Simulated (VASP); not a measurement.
# Bi: density of states

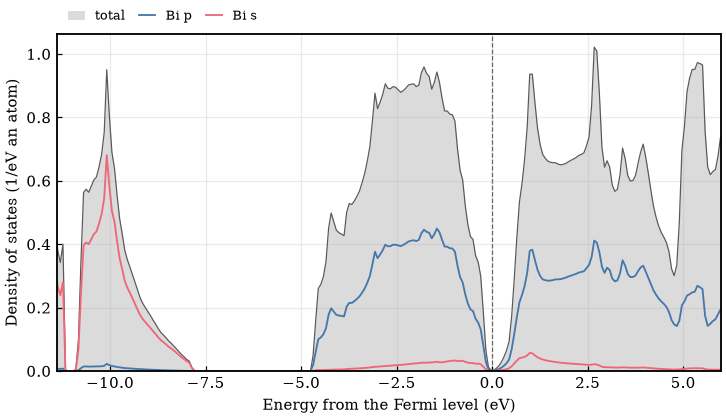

Bismuth (Bi), trigonal, space group R3̄m (No. 166), a = 4.549 Å and c = 12.157 Å. Calculated in VASP with the r²SCAN functional (11 × 11 × 11 k-points). The cell was relaxed with r²SCAN. Zero is the Fermi level.

At the Fermi level there are 0.0014 states per eV and atom. That is little: over the 2 eV below, the mean is 0.64, so the Fermi level sits in a dip. The filled states reach without a break from zero down to about −4.7 eV and hold 3 electrons an atom; taken together they are mainly Bi p (about 45 %). Below them, between −10.9 and −7.9 eV, lie states for 1 electron: mostly Bi s (about 75 %). The run's other 11 electrons an atom lie deeper. The curves by orbital and the shares of the total count only what lies inside spheres round the atoms; the rest lies between them. No spin–orbit coupling is included, which for Bi changes the states noticeably.

Measured cost: 9.5 min on 2 MPI ranks of AMD EPYC 7R43 (Zen 3), shared host (VASP, SCF and DOS, r2SCAN, Bi, 2 atoms, k-mesh 11×11×11, cutoff 400 eV).
